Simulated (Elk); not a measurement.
# Cu3N: optical spectrum from first principles

Aim: the dielectric function of Cu3N, and the optical constants that follow from it. The cell comes from an older database entry, whose edges can differ from later determinations, mostly by under a per cent.

Program: Elk 11.2.3 (patched build). Level of theory: DFT, PBE, all-electron APW+lo, Dirac cores, scalar-relativistic bands, independent-particle optical response without local fields. Results are calculated unless marked as measured.

The database entry behind the starting cell differs from later determinations by our own check (0.1 to 0.3 % short, probably kX units), so it need not match the best structure at ambient conditions.

## Step 1: Set-up

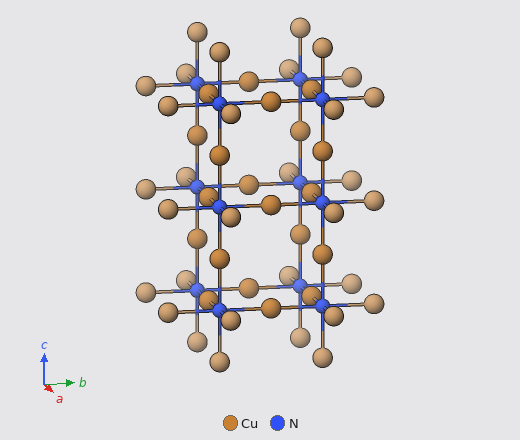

Start, viewed slightly off an axis; copper orange, nitrogen blue. 1×1×2 cells are drawn. Some periodic images of atoms are drawn too.

## Step 2: Ground state

First the ground state: is it a metal or has it a gap?

This step: DFT, PBE, all-electron APW+lo, Dirac cores, scalar-relativistic bands, ground state (Elk 11.2.3 (patched build)).

elk.in reads:

```
tasks
  0
  120

xctype
  20

nempty
  14

lorbcnd
  .true.

rgkmax
  7.0

swidth
  0.0018375

maxscl
  100

epsengy
  1e-05

sppath
  './'

avec
  7.194187356450 0.000000000000 0.000000000000
  0.000000000000 7.194187356450 0.000000000000
  0.000000000000 0.000000000000 7.194187356450

atoms
  2
  'Cu.in'
  3
  0.000000000000 0.000000000000 0.500000000000   0.000 0.000 0.000
  0.000000000000 0.500000000000 0.000000000000   0.000 0.000 0.000
  0.500000000000 0.000000000000 0.000000000000   0.000 0.000 0.000
  'N.in'
  1
  0.000000000000 0.000000000000 0.000000000000   0.000 0.000 0.000

ngridk
  8 8 8
```

Command:

```sh
> OMP_NUM_THREADS=4 elk
```

Numbers of over 12 decimals in the logs are rounded to 6 here.

The program printed:

```text
┌─────────────────────────┐
│ Elk code version 11.2.3 │
└─────────────────────────┘

All units are atomic (Hartree, Bohr, etc.)

┌─────────────────────────────────────────────────┐
│ Ground-state run starting from atomic densities │
└─────────────────────────────────────────────────┘

Lattice vectors :
   7.194187356       0.000000000       0.000000000
   0.000000000       7.194187356       0.000000000
   0.000000000       0.000000000       7.194187356

Reciprocal lattice vectors :
  0.8733697075       0.000000000       0.000000000
   0.000000000      0.8733697075       0.000000000
   0.000000000       0.000000000      0.8733697075

Unit cell volume      :    372.3447473
Brillouin zone volume :   0.6661842694

Muffin-tin inner radius fraction :   0.1000000000E-01

Nuclei treated as point charges

Species : 1 (Cu)
 parameters loaded from : Cu.in
 name : copper
 nuclear charge    :   -29.00000000
 electronic charge :    29.00000000
 atomic mass :    115837.2717
 muffin-tin radius :    2.026910673
 number of radial points in muffin-tin :    993
 inner part over the whole radius :   0.9921023945E-02
 number on inner part of muffin-tin    :    698
 approximate nuclear radius :   0.7406004541E-04
 number of mesh points to nuclear radius :    340
 atomic positions (lattice), magnetic fields (Cartesian) :
  1 :   0.00000000  0.00000000  0.50000000    0.00000000  0.00000000  0.00000000
  2 :   0.00000000  0.50000000  0.00000000    0.00000000  0.00000000  0.00000000
  3 :   0.50000000  0.00000000  0.00000000    0.00000000  0.00000000  0.00000000

Species : 2 (N)
 parameters loaded from : N.in
 name : nitrogen
 nuclear charge    :   -7.000000000
 electronic charge :    7.000000000
 atomic mass :    25532.65216
 muffin-tin radius :    1.520183005
 number of radial points in muffin-tin :    593
 inner part over the whole radius :   0.9959553607E-02
 number on inner part of muffin-tin    :    405
 approximate nuclear radius :   0.4939692610E-04
 number of mesh points to nuclear radius :    171
 atomic positions (lattice), magnetic fields (Cartesian) :
  1 :   0.00000000  0.00000000  0.00000000    0.00000000  0.00000000  0.00000000

Total number of atoms per unit cell :    4
Total muffin-tin volume :    119.3593868
 ratio of muffin-tin to unit cell volume :   0.3205614895

Spin treatment :
 spin-unpolarised

Number of Bravais lattice symmetries :   48
Number of crystal symmetries         :   48
Crystal has inversion symmetry
Real symmetric eigensolver will be used

k-point grid :      8     8     8
k-point offset :    0.000000000       0.000000000       0.000000000
k-point set is reduced with full crystal symmetry group
Total number of k-points :       35

Muffin-tin radius times maximum |G+k| :    7.000000000
 using average radius
Maximum |G+k| for APW functions       :    3.683767008
Maximum (1/2)|G+k|²                   :    6.785069685
Maximum |G| for potential and density :    12.00000000
Constant for pseudocharge density :    6
 order of it for each species :   13  13
 order of it for pair densities of each species (exact exchange by exxq0 0: 13) :   11   5
Radial integration step length :    1

G-vector grid sizes :     28    28    28
Number of G-vectors :    10827

Maximum angular momentum used for
 APW functions            :    8
 outer part of muffin-tin :    6
 inner part of muffin-tin :    2

Total nuclear charge    :   -94.00000000
Total core charge       :    38.00000000
Total valence charge    :    56.00000000
Total excess charge     :    0.000000000
Total electronic charge :    94.00000000

Effective Wigner radius, rₛ :   0.9815435862

Number of empty states         :     56
Total number of valence states :     85
Total number of core states    :     38

Conduction state local-orbitals added automatically
Third-order local-orbitals added for an l without core states : F
Total number of local-orbitals :    252

Exchange-correlation functional :     20     0     0
 Perdew-Burke-Ernzerhof, Phys. Rev. Lett. 77, 3865 (1996)
 gradient requirement :    1
 generalised gradient approximation (GGA)

Smearing type :    3
 Fermi-Dirac
Smearing width :   0.1837500000E-02
Effective electronic temperature (K) :    580.2366081

Mixing type :    3
 Broyden mixing, J. Phys. A: Math. Gen. 17, L317 (1984)

Kohn-Sham potential initialised from atomic data

┌──────────────────────────────┐
│ Self-consistent loop started │
└──────────────────────────────┘

┌─────────────────┐
│ Loop number : 1 │
└─────────────────┘

Energies :
 Fermi                       :     0.157186
 sum of occupied eigenvalues :     -2877.6735400454
 electron kinetic            :      5081.3730986000
 core electron kinetic       :      4540.6435256405
 Coulomb                     :     -9893.2532867026
 Coulomb potential           :     -7726.5884496052
 nuclear-nuclear             :     -719.59332378935
 electron-nuclear            :     -10641.057766159
 Hartree                     :      1467.3978032455
 Madelung                    :     -6029.9590619000
 xc potential                :     -232.45818904012
 exchange                    :     -203.34204125867
 correlation                 :     -4.393462
 electron entropic           :    -0.19491333310779E-03
 total energy                :     -5019.6158863708

Density of states at Fermi energy :    18.08644563
 (states/Hartree/unit cell)

Estimated indirect band gap :   0.1531162973E-02
 from k-point 31 to k-point 25
Estimated direct band gap   :   0.5732329647E-02
 at k-point 34

Charges :
 core                        :    38.00000000
 valence                     :    56.00000000
 interstitial                :    6.735711347
 muffin-tins (core leakage)
  species : 1 (Cu)
   atom 1                    :    26.89741773     (  0.1367645215E-02)
   atom 2                    :    26.89741773     (  0.1367645215E-02)
   atom 3                    :    26.89741773     (  0.1367645215E-02)
  species : 2 (N)
   atom 1                    :    6.572035454     (  0.3242434703E-05)
 total in muffin-tins        :    87.26428865
 total calculated charge     :    93.99568515
 total charge                :    94.00000000
 error                       :   0.4314848586E-02

┌─────────────────┐
│ Loop number : 2 │
└─────────────────┘

Energies :
 Fermi                       :     0.155502
 sum of occupied eigenvalues :     -2877.9976515439
 electron kinetic            :      5082.3073917252
 core electron kinetic       :      4540.3471024944
 Coulomb                     :     -9894.6947701514
 Coulomb potential           :     -7725.5741404725
 nuclear-nuclear             :     -719.59332378935
 electron-nuclear            :     -10644.957209331
 Hartree                     :      1469.8557629692
 Madelung                    :     -6031.9076999152
 xc potential                :     -234.73090279649
 exchange                    :     -203.47047176045
 correlation                 :     -4.394642
 electron entropic           :    -0.20922436142686E-03
 total energy                :     -5020.2527018194

Density of states at Fermi energy :    20.35856804
 (states/Hartree/unit cell)

Estimated indirect band gap :   0.1115075199E-02
 from k-point 31 to k-point 25
Estimated direct band gap   :   0.3568719695E-02
 at k-point 34

Charges :
 core                        :    38.00000000
 valence                     :    56.00000000
 interstitial                :    6.676191228
 muffin-tins (core leakage)
  species : 1 (Cu)
   atom 1                    :    26.92684264     (  0.1361737659E-02)
   atom 2                    :    26.92684264     (  0.1361737659E-02)
   atom 3                    :    26.92684264     (  0.1361737659E-02)
  species : 2 (N)
   atom 1                    :    6.543280861     (  0.3248813192E-05)
 total in muffin-tins        :    87.32380877
 total calculated charge     :    93.99570711
 total charge                :    94.00000000
 error                       :   0.4292890021E-02

RMS change in Kohn-Sham potential (target) :    1.332590849     (  0.1000000000E-05)
Absolute change in total energy (target)   :   0.6368154486     (  0.1000000000E-04)

[... 16 loops left out ...]

┌──────────────────┐
│ Loop number : 19 │
└──────────────────┘

Energies :
 Fermi                       :     0.197001
 sum of occupied eigenvalues :     -2875.9104983974
 electron kinetic            :      5104.7336275548
 core electron kinetic       :      4540.1887568424
 Coulomb                     :     -9914.7558259736
 Coulomb potential           :     -7708.1022015192
 nuclear-nuclear             :     -719.59332378935
 electron-nuclear            :     -10702.538260679
 Hartree                     :      1507.3757584949
 Madelung                    :     -6060.7047252140
 xc potential                :     -272.54192443299
 exchange                    :     -205.34360893239
 correlation                 :     -4.419596
 electron entropic           :    -0.44222541647104E-04
 total energy                :     -5019.7854470825

Density of states at Fermi energy :    3.280457211
 (states/Hartree/unit cell)

Estimated indirect band gap :   0.6477181439E-02
 from k-point 35 to k-point 15
Estimated direct band gap   :   0.2585087770E-01
 at k-point 31

Charges :
 core                        :    38.00000000
 valence                     :    56.00000000
 interstitial                :    5.930272849
 muffin-tins (core leakage)
  species : 1 (Cu)
   atom 1                    :    27.44902837     (  0.1257382762E-02)
   atom 2                    :    27.44902837     (  0.1257382762E-02)
   atom 3                    :    27.44902837     (  0.1257382762E-02)
  species : 2 (N)
   atom 1                    :    5.722642055     (  0.3315645897E-05)
 total in muffin-tins        :    88.06972715
 total calculated charge     :    93.99612254
 total charge                :    94.00000000
 error                       :   0.3877455759E-02

RMS change in Kohn-Sham potential (target) :   0.1691316677E-06 (  0.1000000000E-05)
Absolute change in total energy (target)   :   0.8215932212E-05 (  0.1000000000E-04)

Convergence targets achieved

┌──────────────────┐
│ Loop number : 20 │
└──────────────────┘

Energies :
 Fermi                       :     0.197001
 sum of occupied eigenvalues :     -2875.9104927112
 electron kinetic            :      5104.7336303581
 core electron kinetic       :      4540.1887577002
 Coulomb                     :     -9914.7558262339
 Coulomb potential           :     -7708.1022029602
 nuclear-nuclear             :     -719.59332378935
 electron-nuclear            :     -10702.538259729
 Hartree                     :      1507.3757572848
 Madelung                    :     -6060.7047247538
 xc potential                :     -272.54192010909
 exchange                    :     -205.34360887485
 correlation                 :     -4.419596
 electron entropic           :    -0.44222358276305E-04
 total energy                :     -5019.7854444763

Density of states at Fermi energy :    3.280439910
 (states/Hartree/unit cell)

Estimated indirect band gap :   0.6477207438E-02
 from k-point 35 to k-point 15
Estimated direct band gap   :   0.2585088861E-01
 at k-point 31

Charges :
 core                        :    38.00000000
 valence                     :    56.00000000
 interstitial                :    5.930272947
 muffin-tins (core leakage)
  species : 1 (Cu)
   atom 1                    :    27.44902832     (  0.1257382746E-02)
   atom 2                    :    27.44902832     (  0.1257382746E-02)
   atom 3                    :    27.44902832     (  0.1257382746E-02)
  species : 2 (N)
   atom 1                    :    5.722642088     (  0.3315645238E-05)
 total in muffin-tins        :    88.06972705
 total calculated charge     :    93.99612254
 total charge                :    94.00000000
 error                       :   0.3877455776E-02

┌──────────────────────────────┐
│ Self-consistent loop stopped │
└──────────────────────────────┘

Warning : core states of species 1 leak from the muffin-tin :   0.1257382746E-02

Wrote STATE.OUT
```

It took 33 s on 4 threads of Arm Neoverse V1, shared host; peak memory 0.18 GiB; 2 min of CPU time.

This step gave:

```
total energy           : -5020 Ha
Fermi energy           : 5.361 eV
DOS at the Fermi level : 0.1206 states/eV/cell
```

There are states at the Fermi level within the smearing, so the occupations stay smeared and the carriers get a Drude term.

## Step 3: Independent particles

The spectrum is a sum over vertical transitions between filled and empty bands at the fixed density, so many empty bands are needed.

This step: DFT, PBE, all-electron APW+lo, Dirac cores, scalar-relativistic bands, independent-particle optical response without local fields (Elk 11.2.3 (patched build)).

elk.in, as its differences from that of step 2:

```diff
@@ -1,4 +1,9 @@
 tasks
-  0
-  120
+  121
+
+optcomp
+  1 1
+
+intraband
+  .true.
 
@@ -17,9 +22,7 @@
 swidth
-  0.0018375
+  0.0073499
 
-maxscl
-  100
-
-epsengy
-  1e-05
+wplot
+  400 100 0
+  0.0 0.80849
```

Command:

```sh
> OMP_NUM_THREADS=4 elk
```

The program printed:

```text
┌─────────────────────────────────┐
│ Elk code version 11.2.3 started │
└─────────────────────────────────┘

Info(readinput): the functional depends on the density's gradient
 muffin-tin radial points multiplied by    2.00000
 (not where nrmtscf is given)

┌────────────────────┐
│ Current task : 121 │
└────────────────────┘
Info(checkmt): changed muffin-tin radius of species 1 (Cu) from   2.4000 to   2.0269
Info(checkmt): changed muffin-tin radius of species 2 (N) from   1.8000 to   1.5202

Info(dielectric):
 dielectric tensor written to EPSILON_ij.OUT
 optical conductivity written to SIGMA_ij.OUT
 plasma frequency written to PLASMA_ij.OUT
 for components
  i = 1, j = 1

┌──────────────────┐
│ Elk code stopped │
└──────────────────┘
```

The job ended after 3.3 s (4 threads; peak memory 0.04 GiB; 13 s of CPU time).

Read-outs, printed or worked out from the files:

* centre of weight of the strongest loss peak in the window: 16.00 eV
* Drude plasma energy, first axis: 1.108 eV

The Im ε, E ∥ x has structure finer than the step of the table below, so its rows give means over 2 eV, whole bins alone (the curve runs from 0.330 to 21.9 eV). Peaks (eV: height): 1.3: 18.1, 2.5: 11.0, 3.6: 9.39.

Sum at mesh points, not converged in k. The Im ε, E ∥ x by photon energy; means over each step:

```
photon energy (eV)  Im ε, E ∥ x
                 2         10.1
                 4         6.51
                 6         4.64
                 8         3.34
                10         2.82
                12         1.69
                14         1.21
                16        0.721
                18        0.612
                20        0.743
```

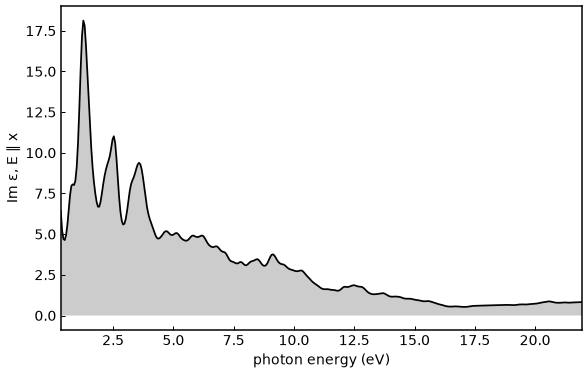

Im ε, E ∥ x, plotted against photon energy.

Values under 1 per cm are given as 1; sum at mesh points, not converged in k. The absorption coefficient, E ∥ x by photon energy:

```
photon energy (eV)  absorption coefficient, E ∥ x (1/cm)
              1.98                                 2.4e5
              4.02                                 6.7e5
              6.00                                 8.3e5
              7.98                                 9.1e5
             10.01                                 1.2e6
             11.99                                 1.0e6
             14.03                                 1.1e6
             16.01                                 8.8e5
             17.99                                 6.5e5
             20.02                                 7.6e5
```

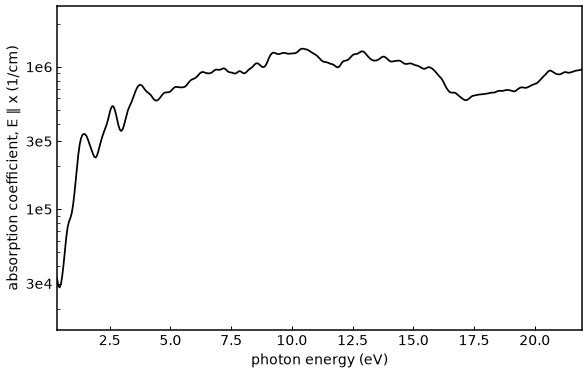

Absorption coefficient, E ∥ x against photon energy.

The loss function −Im 1/ε at q → 0, E ∥ x has structure finer than the step of the table below, so its rows give means over 2 eV, whole bins alone (the curve runs from 0.330 to 21.9 eV). Peaks (eV: height): 16.3: 1.54.

Sum at mesh points, not converged in k. Loss function −Im 1/ε at q → 0, E ∥ x against energy loss; means over each step:

```
energy loss (eV)  loss function −Im 1/ε at q → 0, E ∥ x
               2                                 0.0772
               4                                  0.144
               6                                  0.205
               8                                  0.291
              10                                  0.357
              12                                  0.587
              14                                  0.834
              16                                   1.25
              18                                  0.810
              20                                  0.655
```

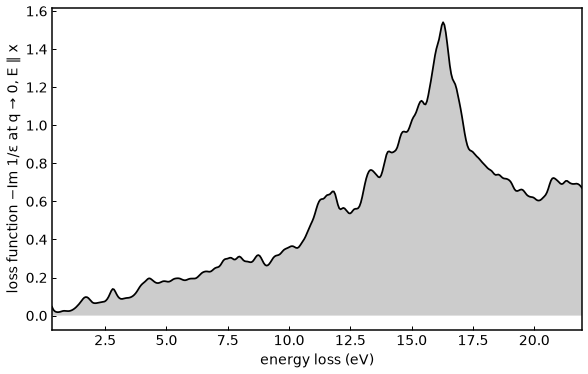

Loss function −Im 1/ε at q → 0, E ∥ x against energy loss.

The reflectivity at normal incidence, E ∥ x has structure finer than the step of the table below, so its rows give means over 2 eV, whole bins alone (the curve runs from 0.330 to 21.9 eV). Peaks (eV: height): 1.3: 46.9, 2.6: 38.9, 3.7: 37.8, 10.7: 28.7, 13.0: 23.1.

Sum at mesh points, not converged in k. Reflectivity at normal incidence, E ∥ x against photon energy; means over each step:

```
photon energy (eV)  reflectivity at normal incidence, E ∥ x (%)
                 2                                         36.3
                 4                                         30.2
                 6                                         25.7
                 8                                         22.1
                10                                         26.3
                12                                         19.5
                14                                         18.1
                16                                         12.3
                18                                         4.04
                20                                         3.89
```

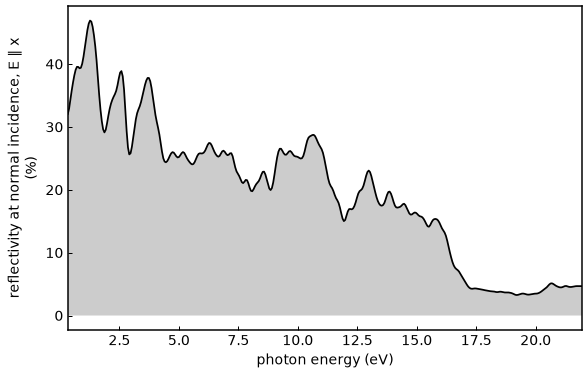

Reflectivity at normal incidence, E ∥ x against photon energy.

At chosen wavelengths:

```
wavelength (nm)     n      k  R (%)     1/α
           1550  4.13  0.970   39.4  127 nm
           1064  4.43  1.755   45.6   48 nm
            633  2.90  1.187   30.2   42 nm
            532  3.03  1.588   35.4   27 nm
            450  2.14  1.675   32.4   21 nm
            308  1.80  1.643   31.7   15 nm
            193  1.58  1.401   26.7   11 nm
```

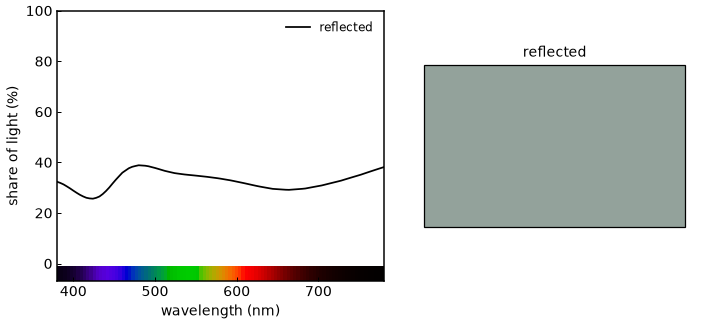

Light reflected across the visible range, with the colour that it makes of daylight (sRGB).

A polished face would reflect 34 % of daylight and look faintly green (CIE x = 0.305, y = 0.339 under D65).

## Step 4: Results

```json
{
  "Drude plasma energy, first axis": "1.11 eV",
  "centre of weight of the strongest loss peak in the window, first axis": "16.0 eV"
}
```

At this level (PBE, independent particles) Cu3N is a semimetal or has a tiny gap, with few carriers whose number hangs on mesh and smearing, and a Drude plasma energy of 1.1 eV. The mesh is too coarse to trust the carriers' weight, the reflectivity or the colour to better than tens of per cent. Along x the bare Drude plasma energy is 1.1 eV; Re ε first rises through zero at 0.17 eV, far lower, because interband transitions screen the carriers. Im ε is 21 there, so the loss peak at that energy is weak. A polished face would reflect 34 % of daylight and look faintly green (CIE x = 0.305, y = 0.339 under D65). The carriers' damping of 0.2 eV is typed, not computed; at 0.8 eV the carriers give 6 % of Im ε along the first axis; the rest comes from the sum over bands, which at low energy also holds close bands and the noise of the mesh. The sum runs over mesh points 0.21 Å⁻¹ apart with no interpolation, so peaks are partly noise of the mesh, and the Drude plasma energy, a sum over the Fermi surface, isn't converged.

[Machine, clock and banner lines and Python warnings are left out of the logs.]

[Logs are printed without paths, hosts, clocks, repeated set-up lines and the standing remarks that a program may print on its own settings, such as how far it seeks lower states.]

[Hosts, paths, dates, database ids (printed as entryN), source tags and the programs' standing remarks are cut or masked in the printed files.]
